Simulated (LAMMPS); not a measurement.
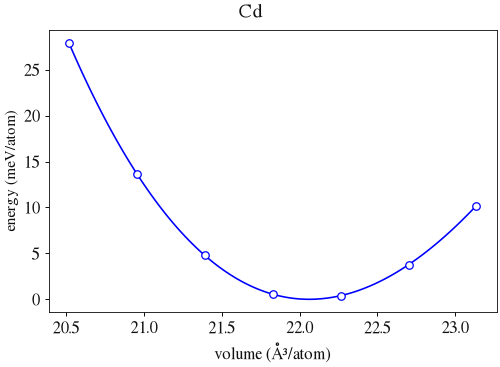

The picture above shows the energy against volume for Cd, space group Fm-3m (No. 225).

The given structure:
```yaml
crystal:
  lattice:
    - [0.00000, 2.21815, 2.21815]
    - [2.21815, 0.00000, 2.21815]
    - [2.21815, 2.21815, 0.00000]
  atoms:
    - { symbol: Cd, position: [0.00000, 0.00000, 0.00000] }
```

Method: interatomic potential or force field; energies at scaled volumes of the given cell, shape and fractions fixed unless a setting frees them, counted from the fit's minimum, third-order Birch-Murnaghan fit (LAMMPS 22 Jul 2025 update 4).

- method: analytic-bond-order
- potentials: CdTeSe.bop.table

From this curve and the settings, what does the calculation give for the pressure at the same points?

The pressure falls from 6.30 GPa at volume 20.52 Å³/atom to −2.87 GPa at 23.14 Å³/atom, and changes sign near 22.07 Å³/atom.

| volume (Å³/atom) | pressure (GPa) |
| --- | --- |
| 20.52 | 6.30 |
| 20.95 | 4.20 |
| 21.39 | 2.37 |
| 21.83 | 0.77 |
| 22.26 | −0.62 |
| 22.70 | −1.83 |
| 23.14 | −2.87 |

A run of the LAMMPS calculation behind this took 0.33 s of wall time on one thread of AMD EPYC 7R13 (Zen 3). The command was `lmp -in in.lammps -log none -nocite`. The host was shared, so the time is rough.
